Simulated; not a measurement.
**Run report: Li₄Nb₄O₁₁ (charge +2), single-point calculation**

- system: Li₄Nb₄O₁₁ (defect cell, 19 atoms in the cell, total charge +2)
- method: DFT PBE, scalar-relativistic, plane waves, PAW, PAW set soft_1, no spin polarisation

The structure derives from an entry of the Crystallography Open Database. Figures and captions count atoms from 1; the log counts them from 0 in places.

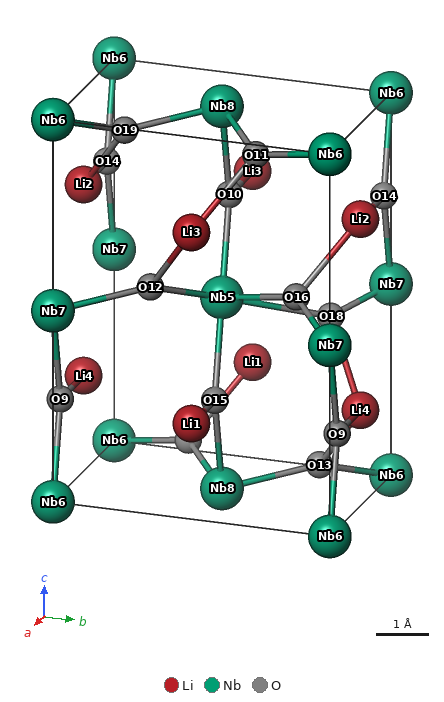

Figure 1. The structure (ball-and-stick view of the cell of the calculation, seen slightly off an axis; atoms are numbered from 1 in the order of the input).

### Input file
```yaml
crystal:
  lattice:
    - [5.2231019317, 0.0, 0.0]
    - [0.0, 3.0155593063, -4.5984613597]
    - [0.0, 6.0311186126, 4.5984613597]
  atoms:
    - { symbol: Li, position: [0.0, 0.5, 0.25] }
    - { symbol: Li, position: [0.5, 0.0, 0.75] }
    - { symbol: Li, position: [0.0, 0.5, 0.75] }
    - { symbol: Li, position: [0.5, 0.0, 0.25] }
    - { symbol: Nb, position: [0.5, 0.5, 0.5] }
    - { symbol: Nb, position: [0.0, 0.0, 0.0] }
    - { symbol: Nb, position: [0.0, 0.0, 0.5] }
    - { symbol: Nb, position: [0.5, 0.5, 0.0] }
    - { symbol: O, position: [0.8803293659, 0.0, 0.25] }
    - { symbol: O, position: [0.3803293659, 0.5, 0.75] }
    - { symbol: O, position: [0.809835317, 0.690164683, 0.940164683] }
    - { symbol: O, position: [0.809835317, 0.309835317, 0.559835317] }
    - { symbol: O, position: [0.309835317, 0.809835317, 0.059835317] }
    - { symbol: O, position: [0.1196706341, 0.0, 0.75] }
    - { symbol: O, position: [0.6196706341, 0.5, 0.25] }
    - { symbol: O, position: [0.690164683, 0.809835317, 0.559835317] }
    - { symbol: O, position: [0.190164683, 0.309835317, 0.059835317] }
    - { symbol: O, position: [0.2447352488, 0.836133518, 0.440164683] }
    - { symbol: O, position: [0.690164683, 0.190164683, 0.940164683] }
total_charge: 2
basis:
  ecutwfc: 420
kpoints:
  mp_grid: { grid: [4, 4, 4] }
hamiltonian:
  xc: pbe
  pseudopotentials: { kind: paw, paw: { folder: soft_1 } }
scf:
  occupations: { method: gaussian, width: 0.05 }
output:
  forces: true
  stress: true
  eigenvalues: true
  write_density: true
  write_potential: true
  elf: true
  volumetric_format: npy
```

Hardware: 4 threads of Intel Xeon (Sapphire Rapids), 32 GiB of memory available, shared host.

Launch command:
```bash
dft run input.yaml --threads 4 --pin off --max-ram 8192MiB --backend cpu --events-out ev --progress --plain --runs-dir out
```

### Output
```
Engine: dft, x86_64-unknown-linux-gnu
Pseudopotentials: kind: paw
Pseudopotential: Li, paw, valence charge 3, recommended cutoff 420 eV (normal), [file]
Pseudopotential: Nb, paw, valence charge 13, recommended cutoff 420 eV (normal), [file]
Pseudopotential: O, paw, valence charge 6, recommended cutoff 420 eV (normal), [file]
Functional definition: PBE
  parameter kappa = 0.804
  parameter beta = 0.06672455060314922
  exchange = pbe_x(kappa = kappa, mu = beta*pi^2/3)
  correlation = pbe_c(beta = beta)
Crystal: 19 atoms, lattice volume = 217.285 Å³
Basis set: ecut = 420 eV, 4263 PW (Γ), exchange–correlation on 72×80×108 points (8 copies of the dense FFT grid, shifted against one another)
Bands: 83, of which v1, the nominal top of the filled ones, is band 64 counted from 1 (63 counted from 0)
Symmetry: 1 space group operations
Space group: P1 (ITA 1), of the structure as read, at distance tolerance 6.0e-5 Å
k-points: 36 of 64 (time reversal used)
Non-local potential: Li, projectors of the file, l = 0: 3, l = 1: 2, l = 2: 1
Non-local potential: Nb, projectors of the file, l = 0: 3, l = 1: 2, l = 2: 2, l = 3: 1
Non-local potential: O, projectors of the file, l = 0: 2, l = 1: 2, l = 2: 1
PAW form: soft (Blöchl's): semilocal exchange-correlation on the pseudo side does not see the compensation charge
PAW one-centre angular grid: Li, 110 points (default); XC on 96 Gauss nodes
PAW one-centre angular grid: Nb, 590 points (default); XC on 64 Gauss nodes
PAW one-centre angular grid: O, 110 points (default); XC on 64 Gauss nodes
Initial density: superposition of atomic densities (chi_scale 0.1, normalization cell, long waves kept (reshape's long-wave potential 0.24 eV rms))
Initial wavefunctions: pseudopotential atomic-orbital guess
Functional: x = pbe(κ = 0.804, μ = 0.2195149727645171), c = pbe(β = 0.06672455060314922)
SCF iter   1: F=—  HF=-25309.445082 eV  |F-HF|=—  |Δ(HF+E_count)|=         —  Δρ=1.13e-1  dr2=2.94e1  ethr=3.10e-3  ⟨swp⟩=5.9  Hψ=10557  notcnv=0  defer=67
preconditioner: auto → Resta (q_TF=auto, 2.498 Å⁻¹)  ε∞=5.1  [insulator: Δε(μ)=3.262 eV  Ē_g=11.719 eV  σ=0.050 eV  W_gap=1.00  n_scr=54 (ndim 8)  ℏωp=23.6 eV  f_vac=0.000  D(μ)=0.00/eV (n_scr^D=0)  ε∞_Penn≈5.1]
SCF iter   2: F=—  HF=-25304.465699 eV  |F-HF|=—  |Δ(HF+E_count)|=    4.98e0  Δρ=4.66e-2  dr2=5.71e0  ethr=3.10e-3  ⟨swp⟩=2.1  Hψ=5219  notcnv=0  defer=507
SCF iter   3: F=—  HF=-25303.563190 eV  |F-HF|=—  |Δ(HF+E_count)|=   9.03e-1  Δρ=1.16e-2  dr2=3.09e-1  ethr=3.10e-3  ⟨swp⟩=2.5  Hψ=3882  notcnv=0  defer=507
SCF iter   4: F=—  HF=-25303.559910 eV  |F-HF|=—  |Δ(HF+E_count)|=   3.28e-3  Δρ=2.18e-3  dr2=1.81e-2  ethr=2.42e-4  ⟨swp⟩=3.9  Hψ=5798  notcnv=0  defer=533
SCF iter   5: F=—  HF=-25303.565978 eV  |F-HF|=—  |Δ(HF+E_count)|=   6.07e-3  Δρ=6.92e-4  dr2=1.63e-3  ethr=1.41e-5  ⟨swp⟩=2.0  Hψ=3754  notcnv=0  defer=533
SCF iter   6: F=—  HF=-25303.566676 eV  |F-HF|=—  |Δ(HF+E_count)|=   6.99e-4  Δρ=1.78e-4  dr2=9.99e-5  ethr=1.27e-6  ⟨swp⟩=2.0  Hψ=4419  notcnv=0  defer=533
SCF iter   7: F=—  HF=-25303.567019 eV  |F-HF|=—  |Δ(HF+E_count)|=   3.43e-4  Δρ=5.59e-5  dr2=7.08e-6  ethr=7.80e-8  ⟨swp⟩=2.0  Hψ=4629  notcnv=0  defer=533
SCF iter   8: F=—  HF=-25303.567023 eV  |F-HF|=—  |Δ(HF+E_count)|=   4.35e-6  Δρ=1.76e-5  dr2=6.50e-7  ethr=5.53e-9  ⟨swp⟩=2.0  Hψ=3794  notcnv=0  defer=533
SCF iter   9: F=-25303.567024 eV  HF=-25303.567024 eV  |F-HF|=1.06e-8  |Δ(HF+E_count)|=   4.04e-7  Δρ=4.06e-6  dr2=3.57e-8  ethr=7.81e-11  ⟨swp⟩=15.9  Hψ=21994  notcnv=0
SCF 1 converged in 9 iterations: F = -25303.567024 eV  dr2 = 3.57e-8
  greatest PAW one-centre occupation: 1.000 electrons in one spin orbital (limit 2), on the Li atom at site 1 (counted from 0), in its partial waves of l = 0
SCF converged after 9 iterations
Free energy (F): -25303.567024 eV
Harris-Foulkes:  -25303.567024 eV  (|F-HF|=1.06e-8)
Internal energy: -25303.567024 eV  (E = F + TS)
E sigma→0 (E₀):  -25303.567024 eV
Fermi energy:    7.740749 eV
--- Per-component energies (eV) ---
  E_band       = -1128.198280
  E_kinetic    = 3376.896786
  E_local      = -8614.081001  (includes V_loc(G=0)·N_el)
  E_nonlocal   = 849.669843
  E_hartree    = 3045.916433
  E_xc         = -1469.518592
  E_vxc        = -1830.805881  (∫ρ·V_xc dr)
  E_paw        = -14202.342728  (= ΣΔE_a)
  E_vpaw       = -1001.722455  (= ΣTr[D̂ρ^β])
  E_aug_tail   = 0.009411  (compensation charges beyond the density's cutoff)
  E_ewald      = -8290.117177
  E_smearing   = -0.000000  (= −TS)
  E_closure    = 0.000000  (closes the sum)
  E_deformation_potential = 33.321082  (in the stress; not in F)
  Σ components = -25303.567024   (vs F -25303.567024, Δ=0.00e0)
--- Forces (eV/Å), atoms counted from 1 ---
  atom   1  Li    -0.48072865    -0.78480713    -0.75961927
  atom   2  Li     0.02574168     0.51399707     0.53593312
  atom   3  Li    -0.28930220     0.67529697     0.47362442
  atom   4  Li     0.30241833    -1.04658944    -0.10125261
  atom   5  Nb     5.35573640     3.35366874    -1.84972366
  atom   6  Nb    -0.18793683    -0.45106168    -0.02295673
  atom   7  Nb   -10.28725757     4.46726761    -0.37279384
  atom   8  Nb     0.39503772    -0.06653010    -0.19149115
  atom   9  O     -0.00314887     1.03252890     0.25272038
  atom  10  O     -0.38851455    -2.97093946    -1.73989925
  atom  11  O     -0.30874895    -0.01785952     0.14246828
  atom  12  O     -1.88461806     1.00340630    -2.70671197
  atom  13  O      0.12638118    -0.12338816     0.31547799
  atom  14  O     -0.01738131    -0.35330714    -0.80649660
  atom  15  O     -1.09324098     1.80209521     2.07432759
  atom  16  O     -0.16852931    -1.30552895     1.36301857
  atom  17  O      0.17115001     0.58330953     0.16798245
  atom  18  O      8.96409544    -6.58802912     3.56325129
  atom  19  O     -0.23112857     0.27640769    -0.33787075
  max |Σ_I F_I| component: 6.27e-5 eV/Å
--- Stress (GPa, compression-positive) ---
       12.032906      -4.725269       4.762874
       -4.725267       9.090948      -2.695832
        4.762871      -2.695825       4.155885
  P = ⅓ Tr σ = 8.4266 GPa (84.266 kbar)
--- Band table (eV; the first three rows and the last of 36) ---
  k-point 0: bands = ["-48.8622", "-47.4928", "-47.1105", "-46.9140", "-36.5223", "-36.0500", "-35.5631", "-35.3715", "-25.0477", "-24.9553", "-24.7662", "-24.7598", "-23.6459", "-23.4561", "-23.3680", "-23.2303", "-23.2014", "-23.0671", "-23.0004", "-22.9650", "-10.7654", "-10.0442", "-9.8174", "-9.3154", "-9.1927", "-9.0919", "-8.9062", "-8.8167", "-8.1063", "-7.8216", "-7.6883", "1.4512", "1.8928", "1.9819", "1.9914", "2.6639", "2.6865", "2.8399", "2.9462", "3.2929", "3.3600", "3.7555", "3.9835", "4.2117", "4.4306", "4.4974", "4.9283", "5.0317", "5.0867", "5.2080", "5.4408", "5.6267", "5.7971", "5.9081", "5.9796", "6.2457", "6.3517", "6.5768", "6.7225", "6.7627", "6.8439", "7.2598", "7.3134", "7.3956", "8.3428", "9.0196", "9.1695", "9.4077", "10.0444", "10.2535", "10.8769", "11.2334", "11.4749", "11.7792", "11.9314", "12.1975", "12.6151", "12.9822", "13.5814", "13.8440", "14.8166", "14.9804", "15.4516"]
  k-point 1: bands = ["-48.8622", "-47.4928", "-47.1105", "-46.9140", "-36.5223", "-36.0500", "-35.5631", "-35.3715", "-25.0477", "-24.9553", "-24.7646", "-24.7592", "-23.6459", "-23.4461", "-23.3716", "-23.2304", "-23.2015", "-23.0778", "-23.0005", "-22.9654", "-10.7610", "-9.9050", "-9.8121", "-9.2524", "-9.1879", "-9.0840", "-9.0177", "-8.8143", "-8.2887", "-7.8217", "-7.6894", "1.4887", "1.9630", "2.0544", "2.2999", "2.7392", "2.8327", "2.9342", "3.0768", "3.2898", "3.3863", "3.7462", "3.8564", "4.0295", "4.1636", "4.3804", "4.5953", "4.8809", "5.0774", "5.2763", "5.4559", "5.6068", "5.7134", "5.9236", "6.0361", "6.1949", "6.3499", "6.5253", "6.6373", "6.6840", "6.8359", "7.2695", "7.3393", "7.4169", "8.3093", "9.0408", "9.3941", "9.6349", "10.1605", "10.3403", "10.9387", "11.2639", "11.3598", "11.7305", "11.9131", "12.2641", "12.6223", "12.9225", "13.5909", "14.0289", "14.7408", "14.8320", "15.4772"]
  k-point 2: bands = ["-48.8622", "-47.4928", "-47.1105", "-46.9140", "-36.5223", "-36.0500", "-35.5631", "-35.3715", "-25.0477", "-24.9553", "-24.7634", "-24.7581", "-23.6458", "-23.4354", "-23.3752", "-23.2305", "-23.2015", "-23.0893", "-23.0007", "-22.9658", "-10.7572", "-9.8231", "-9.5463", "-9.5077", "-9.2118", "-9.1264", "-8.8220", "-8.7506", "-8.6432", "-7.8218", "-7.6904", "1.5170", "1.9709", "2.1411", "2.7669", "2.9078", "3.0731", "3.1603", "3.2449", "3.2939", "3.4981", "3.5061", "3.5648", "3.6793", "4.0505", "4.2925", "4.3966", "4.5216", "5.1149", "5.2071", "5.3117", "5.6146", "5.6523", "5.9303", "6.0123", "6.1533", "6.2562", "6.5074", "6.7333", "6.7631", "6.8184", "7.2718", "7.3425", "7.4515", "8.2652", "9.0540", "9.6319", "9.9042", "10.1834", "10.6714", "10.8690", "11.1073", "11.2985", "11.6444", "11.8391", "12.3438", "12.6228", "12.8595", "13.6206", "14.3892", "14.7166", "14.8125", "15.1913"]
  k-point 35: bands = ["-48.8622", "-47.4927", "-47.1104", "-46.9141", "-36.5223", "-36.0500", "-35.5631", "-35.3715", "-25.0458", "-24.9684", "-24.7632", "-24.7500", "-23.6463", "-23.4355", "-23.3753", "-23.2375", "-23.2072", "-23.0898", "-22.9934", "-22.9637", "-10.6291", "-9.8688", "-9.5044", "-9.4915", "-9.2700", "-8.9916", "-8.8385", "-8.7567", "-8.6418", "-7.9304", "-7.8011", "1.4929", "2.0034", "2.2322", "2.8358", "2.9271", "3.0753", "3.0975", "3.3057", "3.3776", "3.5483", "3.6135", "3.7059", "4.0652", "4.1166", "4.1493", "4.4400", "4.9529", "5.1108", "5.2234", "5.3394", "5.4552", "5.7235", "5.7371", "5.9088", "6.1061", "6.1831", "6.2729", "6.4685", "6.6039", "6.7383", "6.7843", "6.8143", "6.9590", "8.4653", "8.8508", "9.6607", "9.8318", "10.6715", "10.8208", "10.8921", "11.2783", "11.5900", "11.7060", "12.0989", "12.4189", "12.5330", "12.7945", "13.4529", "14.2106", "14.6449", "15.1540", "15.1983"]
```

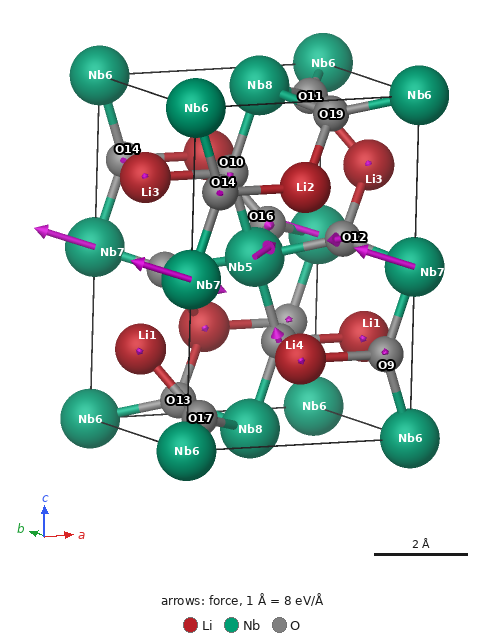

Figure 2. Forces on the atoms as pink arrows (ball-and-stick view of the cell of the calculation, seen slightly off an axis; atoms are numbered from 1 in the order of the input); the smallest are left out. The largest act on O18 (11.68 eV/Å); Nb7 (11.22 eV/Å); Nb5 (6.58 eV/Å). The geometry is not a stationary point of this energy.

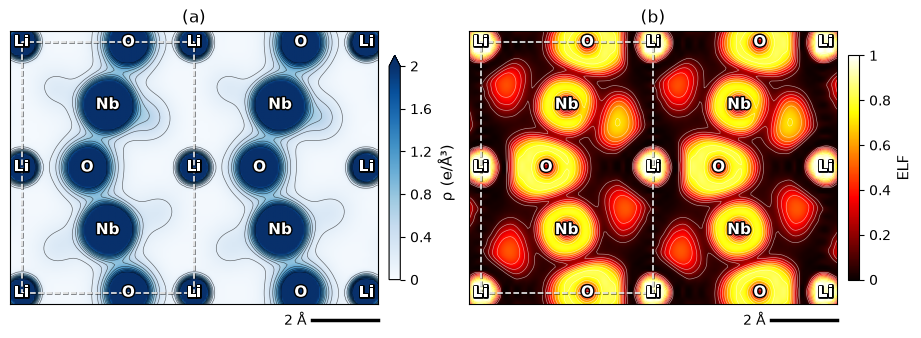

Figure 3. (a) valence pseudo-density; (b) ELF on the (010) plane of the calculation cell. Atoms in the plane: Li, Nb and O. Li–O (1.99 Å): ρ at the midpoint is about 0.34 e/Å³; the ELF is about 0.55 at the midpoint. Away from the nuclei the density in this plane falls to 0.03 e/Å³ at its lowest. The strong features right at Li and Nb lie inside the PAW spheres (semicore, d or f shells) and say nothing about bonding. The fields are those of the smooth PAW valence density.

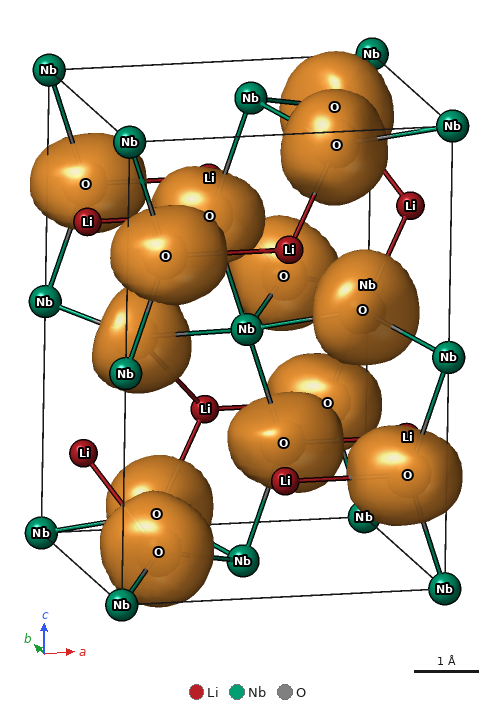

Figure 4. Isosurface of the electron localisation function at 0.7 (orange), seen slightly off an axis. Only the valence region is drawn (cores and ρ < 0.01 e/Å³ removed). Sticks mark near contacts. The outline is the calculation cell. Along the contacts the grid gives the following. Nb–O (1.61 Å): the ELF peaks at about 0.75 in the valence shell of O, 0.5 Å from its nucleus, and drops to about 0.40 between the two atoms. Li–O (1.99 Å): the ELF is about 0.60 at the midpoint.

### Key numbers

```tsv
quantity	value
outcome	converged
electrons treated	128
free energy	−25303.5670 eV
Fermi energy	7.741 eV
gap on the k-point mesh	0.51 eV
pressure	8.43 GPa
largest force (length of the vector)	11.681 eV/Å
wall time	11 s (CPU time 42 s)
peak memory	0.98 GiB
```
